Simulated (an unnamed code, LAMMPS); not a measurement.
# An extra electron or hole in amorphous ZrO2 (84 atoms)

Aim: add and remove one electron in amorphous ZrO2 (84 atoms), with atoms held and relaxed, and read trapping energy and localisation.

Main program and level: unnamed code; Kohn-Sham DFT, PBE, PAW (set soft_2), plane waves.

## (1) Set-up

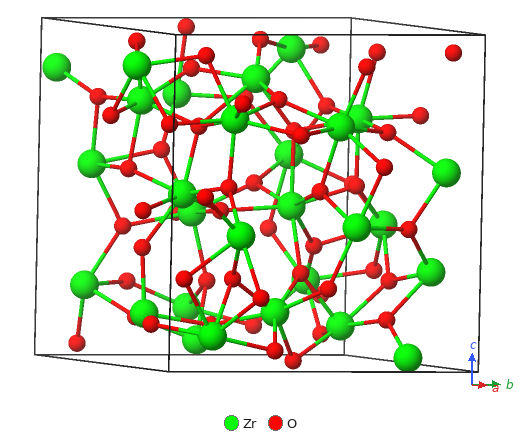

The cell as given, slightly off an axis (zirconium green, oxygen red). Bonds to atoms that aren't drawn are left out. Some periodic images of atoms are drawn too.

The cell holds 84 atoms: 28 Zr and 56 O. Its edges and angles: a = 10.328 Å, b = 10.328 Å, c = 10.328 Å, α = 90.0°, β = 90.0°, γ = 90.0°. 84 atoms (28 Zr, 56 O) placed at random at 5.2 g/cm³, melted at 5000 K for 10 ps at fixed volume with the Morse and Coulomb pair potential with partial charges (Pedone, Malavasi, Menziani, Cormack and Segre, J. Phys. Chem. B 110, 11780 (2006)). Quenched from 5000 K to 300 K at 50 K/ps and fixed volume, held 5 ps, then minimised at fixed cell.

What the set-up can't give: The quench rate of 50 K/ps is orders of magnitude faster than experiment, which tends to freeze in extra defects. The starting topology of bonds comes from the classical model, and needn't be the one that DFT or experiment would give. The Brillouin zone is sampled at Γ only, in a cell whose shortest periodic width is 10 Å.

## (2) Single point at the start

The forces at the start show how far the geometry lies from a minimum of this functional.

input.yaml reads:

```yaml
crystal:
  lattice:
    - [10.3283, 0.0, 0.0]
    - [0.0, 10.3283, 0.0]
    - [0.0, 0.0, 10.3283]
  atoms:
    - { symbol: Zr, position: [0.81426, 0.61945, 0.71718] }
    - { symbol: Zr, position: [0.78476, 0.29047, 0.73788] }
    - { symbol: Zr, position: [0.4028, 0.15267, 0.77515] }
    - { symbol: Zr, position: [0.22722, 0.70992, 0.92026] }
    - { symbol: Zr, position: [0.02086, 0.47878, 0.14225] }
    - { symbol: Zr, position: [0.48086, 0.14279, 0.14664] }
    - { symbol: Zr, position: [0.73544, 0.95524, 0.28254] }
    - { symbol: Zr, position: [0.51035, 0.47443, 0.84536] }
    - { symbol: Zr, position: [0.40752, 0.94024, 0.4065] }
    - { symbol: Zr, position: [0.09534, 0.40051, 0.77889] }
    - { symbol: Zr, position: [0.02824, 0.04008, 0.85418] }
    - { symbol: Zr, position: [0.83548, 0.95499, 0.5825] }
    - { symbol: Zr, position: [0.4842, 0.60883, 0.46586] }
    - { symbol: Zr, position: [0.90242, 0.64036, 0.42335] }
    - { symbol: Zr, position: [0.16926, 0.73441, 0.60316] }
    - { symbol: Zr, position: [0.89522, 0.26988, 0.39751] }
    - { symbol: Zr, position: [0.93122, 0.80173, 0.03805] }
    - { symbol: Zr, position: [0.55472, 0.22542, 0.50478] }
    - { symbol: Zr, position: [0.68586, 0.4757, 0.16061] }
    - { symbol: Zr, position: [0.22096, 0.40227, 0.43391] }
    - { symbol: Zr, position: [0.52226, 0.80288, 0.72668] }
    - { symbol: Zr, position: [0.16131, 0.10183, 0.57457] }
    - { symbol: Zr, position: [0.84218, 0.20789, 0.09753] }
    - { symbol: Zr, position: [0.30933, 0.38713, 0.06015] }
    - { symbol: Zr, position: [0.54382, 0.74966, 0.11313] }
    - { symbol: Zr, position: [0.11548, 0.10628, 0.21315] }
    - { symbol: Zr, position: [0.66598, 0.02206, 0.89172] }
    - { symbol: Zr, position: [0.19924, 0.78402, 0.2323] }
    - { symbol: O, position: [0.21721, 0.45663, 0.23043] }
    - { symbol: O, position: [0.83461, 0.83764, 0.41453] }
    - { symbol: O, position: [0.75354, 0.80764, 0.14176] }
    - { symbol: O, position: [0.36079, 0.73792, 0.34169] }
    - { symbol: O, position: [0.69954, 0.46828, 0.79234] }
    - { symbol: O, position: [0.53941, 0.90546, 0.24704] }
    - { symbol: O, position: [0.88392, 0.66965, 0.89912] }
    - { symbol: O, position: [0.44425, 0.39795, 0.45003] }
    - { symbol: O, position: [0.9814, 0.22982, 0.79386] }
    - { symbol: O, position: [0.31784, 0.78814, 0.75468] }
    - { symbol: O, position: [0.3642, 0.32906, 0.8686] }
    - { symbol: O, position: [0.55329, 0.27481, 0.70582] }
    - { symbol: O, position: [0.00242, 0.29216, 0.21866] }
    - { symbol: O, position: [0.48165, 0.09956, 0.95486] }
    - { symbol: O, position: [0.09616, 0.86125, 0.92431] }
    - { symbol: O, position: [0.67713, 0.08012, 0.12501] }
    - { symbol: O, position: [0.5949, 0.57699, 0.0128] }
    - { symbol: O, position: [0.08818, 0.70832, 0.38045] }
    - { symbol: O, position: [0.15131, 0.59596, 0.77002] }
    - { symbol: O, position: [0.52877, 0.00047, 0.73672] }
    - { symbol: O, position: [0.685, 0.04302, 0.46212] }
    - { symbol: O, position: [0.23285, 0.91419, 0.51887] }
    - { symbol: O, position: [0.84883, 0.40722, 0.05495] }
    - { symbol: O, position: [0.85359, 0.96162, 0.9393] }
    - { symbol: O, position: [0.33809, 0.77658, 0.07899] }
    - { symbol: O, position: [0.92045, 0.4463, 0.69677] }
    - { symbol: O, position: [0.73386, 0.21534, 0.92458] }
    - { symbol: O, position: [0.02071, 0.94971, 0.67348] }
    - { symbol: O, position: [0.18253, 0.31646, 0.61799] }
    - { symbol: O, position: [0.2649, 0.975, 0.2646] }
    - { symbol: O, position: [0.27662, 0.57737, 0.52413] }
    - { symbol: O, position: [0.0404, 0.90228, 0.18037] }
    - { symbol: O, position: [0.50278, 0.60408, 0.69036] }
    - { symbol: O, position: [0.17065, 0.20172, 0.39054] }
    - { symbol: O, position: [0.35244, 0.5549, 0.95337] }
    - { symbol: O, position: [0.77497, 0.08333, 0.72286] }
    - { symbol: O, position: [0.57336, 0.83686, 0.927] }
    - { symbol: O, position: [0.28417, 0.19968, 0.12726] }
    - { symbol: O, position: [0.96791, 0.69677, 0.60561] }
    - { symbol: O, position: [0.2107, 0.09642, 0.7765] }
    - { symbol: O, position: [0.12402, 0.41365, 0.97906] }
    - { symbol: O, position: [0.73158, 0.59329, 0.52133] }
    - { symbol: O, position: [0.50408, 0.8088, 0.52664] }
    - { symbol: O, position: [0.57412, 0.60469, 0.27059] }
    - { symbol: O, position: [0.88483, 0.09385, 0.26935] }
    - { symbol: O, position: [0.09296, 0.66463, 0.09187] }
    - { symbol: O, position: [0.72895, 0.8088, 0.69667] }
    - { symbol: O, position: [0.00727, 0.44407, 0.42354] }
    - { symbol: O, position: [0.96334, 0.12239, 0.51576] }
    - { symbol: O, position: [0.47996, 0.13214, 0.34236] }
    - { symbol: O, position: [0.86377, 0.56944, 0.23922] }
    - { symbol: O, position: [0.74352, 0.31139, 0.2628] }
    - { symbol: O, position: [0.37636, 0.12751, 0.57114] }
    - { symbol: O, position: [0.74689, 0.29182, 0.53352] }
    - { symbol: O, position: [0.02083, 0.12709, 0.03518] }
    - { symbol: O, position: [0.50624, 0.347, 0.1144] }
kpoints:
  mp_grid: { grid: [1, 1, 1] }
hamiltonian:
  xc: pbe
scf:
  occupations: { method: fixed }
output:
  forces: true
```

On the command line:

```console
> dft run input.yaml --threads 4 --pin off --max-ram 8192MiB --backend cpu --events-out ev --progress --plain --runs-dir out
```

Numbers of over 12 decimals in the logs are rounded to 6 here.

The program printed:

```text
[...]
Pseudopotentials: kind: paw
Pseudopotential: Zr, paw, valence charge 12, recommended cutoff 420 eV (normal), Zr.paw
Pseudopotential: O, paw, valence charge 6, recommended cutoff 420 eV (normal), O.paw
[... 5 lines on functional and potentials left out ...]
Crystal: 84 atoms, lattice volume = 1101.759 Å³
Basis set: ecut = 420 eV, 21559 PW (Γ), exchange–correlation on 144×144×144 points (8 copies of the dense FFT grid, shifted against one another)
Bands: 420, of which v1, the nominal top of the filled ones, is band 336 counted from 1 (335 counted from 0)
Symmetry: 1 space group operations
Space group: P1 (ITA 1), of the structure as read, at distance tolerance 1.0e-4 Å
k-points: 1
[... 5 lines on functional and potentials left out ...]
Initial density: superposition of atomic densities (neutral atoms: chi_scale 0, normalization atom), corrected by the library's trained network
Initial wavefunctions: pseudopotential atomic-orbital guess
[...]
SCF iter   1: F=—  HF=-149057.381382 eV  |F-HF|=—  |Δ(HF+E_count)|=         —  Δρ=4.24e-3  dr2=1.55e-1  ethr=1.77e-3  ⟨swp⟩=4.0  Hψ=1284  notcnv=0  defer=82
preconditioner: auto → Resta (q_TF=auto, 2.512 Å⁻¹)  ε∞=4.0  [insulator: Δε(μ)=3.232 eV  Ē_g=16.098 eV  n_scr=304 (ndim 8)  ℏωp=27.8 eV  f_vac=0.045  ε∞_Penn≈4.0]
[...]
SCF iter   9: F=—  HF=-149057.367150 eV  |F-HF|=—  |Δ(HF+E_count)|=   7.14e-7  Δρ=2.84e-6  dr2=1.15e-7  ethr=1.17e-10  ⟨swp⟩=2.0  Hψ=519  notcnv=0  defer=76
SCF iter  10: F=-149057.367150 eV  HF=-149057.367150 eV  |F-HF|=3.29e-8  |Δ(HF+E_count)|=   1.14e-7  Δρ=2.54e-6  dr2=6.91e-8  ethr=1.49e-11  ⟨swp⟩=4.0  Hψ=1216  notcnv=0
SCF 1 converged in 10 iterations: F = -149057.367150 eV  dr2 = 6.91e-8
[...]
SCF converged after 10 iterations
Free energy (F): -149057.367150 eV
Harris-Foulkes:  -149057.367150 eV  (|F-HF|=3.29e-8)
Internal energy: -149057.367150 eV  (E = F + TS)
E sigma→0 (E₀):  -149057.367150 eV
Fermi energy:    8.958539 eV
--- Per-component energies (eV) ---
[...]
Σ components = -149057.367150   (vs F -149057.367150, Δ=0.00e0)
--- Forces (eV/Å), atoms counted from 1 ---
  atom   1  Zr    -0.10572602     0.48967609     1.10842176
  atom   2  Zr     0.67445634    -0.04975413     0.26187324
  atom   3  Zr    -0.10688937    -0.12114954     0.28955869
  atom   4  Zr     0.20217882     0.32415412    -0.57315372
[...]
atom  84  O     -0.02352594    -0.81150259     0.03579765
  max |Σ_I F_I| component: 8.60e-5 eV/Å
```

Wall time 9.1 s (4 threads of Intel Xeon 6975P-C (Granite Rapids), shared host); peak memory 1.5 GiB.

The column dr2 measures how far the density is from self-consistency, as an energy; F and HF (Harris–Foulkes) agree once it is small.

The r.m.s. force at the start is 0.36 eV/Å.

## (3) Relaxation

The atoms are relaxed in the fixed cell, aiming at the force tolerance of the input.

input.yaml reads:

```yaml
crystal:
  lattice:
    - [10.3283, 0.0, 0.0]
    - [0.0, 10.3283, 0.0]
    - [0.0, 0.0, 10.3283]
  atoms:
    [... the 84 atom lines of step 2 ...]
kpoints:
  mp_grid: { grid: [1, 1, 1] }
hamiltonian:
  xc: pbe
scf:
  occupations: { method: fixed }
output:
  forces: true
relax:
  f_tol: 0.05
  max_steps: 120
```

The program printed:

```text
[...]
Crystal: 84 atoms, lattice volume = 1101.759 Å³
Basis set: ecut = 420 eV, 21559 PW (Γ), exchange–correlation on 144×144×144 points (8 copies of the dense FFT grid, shifted against one another)
Bands: 420, of which v1, the nominal top of the filled ones, is band 336 counted from 1 (335 counted from 0)
Symmetry: 1 space group operations
[...]
k-points: 1
[...]
SCF iter   1: F=—  HF=-149057.381382 eV  |F-HF|=—  |Δ(HF+E_count)|=         —  Δρ=4.24e-3  dr2=1.55e-1  ethr=1.77e-3  ⟨swp⟩=4.0  Hψ=1284  notcnv=0  defer=82
[...]
SCF iter   6: F=-149057.367143 eV  HF=-149057.367133 eV  |F-HF|=9.93e-6  |Δ(HF+E_count)|=   1.84e-5  Δρ=4.68e-5  dr2=2.16e-5  ethr=9.30e-9  ⟨swp⟩=2.0  Hψ=1304  notcnv=0
SCF 1 converged in 6 iterations: F = -149057.367143 eV  dr2 = 2.16e-5
[...]
relax step   1: F+E_penalty+E_count = -149057.36714299 eV  Δ(F+E_penalty+E_count) = +0.000e0 eV  max|allowed force component| = 1.108e0 eV/Å  Δτ_max = 0.0000 Å  (6 SCF iters, dr2 threshold 6.25e-5 eV, accepted)
[...]
relax step   2: F+E_penalty+E_count = -149058.12150742 eV  Δ(F+E_penalty+E_count) = -7.544e-1 eV  max|allowed force component| = 1.052e0 eV/Å  Δτ_max = 0.1131 Å  (7 SCF iters, dr2 threshold 7.67e-5 eV, accepted)
[...]
relax step   3: F+E_penalty+E_count = -149058.56277350 eV  Δ(F+E_penalty+E_count) = -4.413e-1 eV  max|allowed force component| = 6.888e-1 eV/Å  Δτ_max = 0.0519 Å  (5 SCF iters, dr2 threshold 6.92e-5 eV, accepted)
relax step   4: F+E_penalty+E_count = -149059.02748114 eV  Δ(F+E_penalty+E_count) = -4.647e-1 eV  max|allowed force component| = 3.716e-1 eV/Å  Δτ_max = 0.2000 Å  (7 SCF iters, dr2 threshold 1.00e-4 eV, accepted)
relax step   5: F+E_penalty+E_count = -149059.15069455 eV  Δ(F+E_penalty+E_count) = -1.232e-1 eV  max|allowed force component| = 1.472e-1 eV/Å  Δτ_max = 0.2000 Å  (7 SCF iters, dr2 threshold 4.02e-5 eV, accepted)
relax step   6: F+E_penalty+E_count = -149059.13667304 eV  Δ(F+E_penalty+E_count) = +1.402e-2 eV  max|allowed force component| = 2.499e-1 eV/Å  Δτ_max = 0.2000 Å  (8 SCF iters, dr2 threshold 3.40e-6 eV, rejected (line search))
relax step   7: F+E_penalty+E_count = -149059.18021707 eV  Δ(F+E_penalty+E_count) = -2.952e-2 eV  max|allowed force component| = 7.081e-2 eV/Å  Δτ_max = 0.0678 Å  (9 SCF iters, accepted)
[...]
relax step   8: F+E_penalty+E_count = -149059.18304725 eV  Δ(F+E_penalty+E_count) = -2.830e-3 eV  max|allowed force component| = 3.850e-2 eV/Å  Δτ_max = 0.0181 Å  (7 SCF iters, accepted)
SCF converged after 7 iterations
Free energy (F): -149059.183047 eV
[...]
Internal energy: -149059.183047 eV  (E = F + TS)
E sigma→0 (E₀):  -149059.183047 eV
Fermi energy:    8.783762 eV
[...]
--- Forces (eV/Å), atoms counted from 1 ---
  atom   1  Zr     0.00893296     0.01499741     0.01062035
  atom   2  Zr    -0.02003952     0.00306185    -0.00560926
  atom   3  Zr    -0.00411915    -0.00729203     0.00388719
  atom   4  Zr     0.00403600    -0.00574489     0.02026647
  atom   5  Zr    -0.00748714     0.00196768     0.00696486
  atom   6  Zr     0.00106296    -0.00166045    -0.00029517
  atom   7  Zr    -0.01075413    -0.00650285    -0.00972468
  atom   8  Zr    -0.01161632     0.00270889    -0.00865866
  atom   9  Zr     0.00278140     0.00470918    -0.00611331
  atom  10  Zr     0.01105715     0.01152857    -0.00642107
  atom  11  Zr    -0.00720106    -0.02463243     0.00469281
  atom  12  Zr     0.00496011     0.00443440     0.00561951
  atom  13  Zr     0.01037309    -0.00050195    -0.00575435
  atom  14  Zr    -0.00203719     0.00480116     0.00563706
[...]
atom  83  O      0.00200809    -0.00195623    -0.00136279
  atom  84  O     -0.00982639    -0.00358307     0.00671367
  max |Σ_I F_I| component: 8.81e-5 eV/Å
--- Relaxed structure (8 steps of the walk, 7 accepted, 0 SCFs on fresh bases) ---
  F+E_penalty+E_count = -149059.18304725 eV   max|allowed force component| = 3.850e-2 eV/Å
  atoms:
    - { symbol: Zr, position: [0.823251, 0.618196, 0.727364] }
    - { symbol: Zr, position: [0.801950, 0.292919, 0.742485] }
    - { symbol: Zr, position: [0.398434, 0.149748, 0.767989] }
    - { symbol: Zr, position: [0.232930, 0.704655, 0.910412] }
[...]
- { symbol: O, position: [0.503536, 0.352387, 0.110231] }
```

Wall time 44 s (4 threads); peak memory 1.5 GiB; 2.7 min of CPU time.

The relaxation converged after 8 steps, 1.82 eV below its start, with a largest force component of 0.038 eV/Å.

(Part 1 of 5 ends here.)

[Logs are printed without paths, hosts, clocks, repeated set-up lines and the standing remarks that a program may print on its own settings, such as how far it seeks lower states.]

[Hosts, paths, dates, database ids (printed as entryN), source tags and the programs' standing remarks are cut or masked in the printed files.]
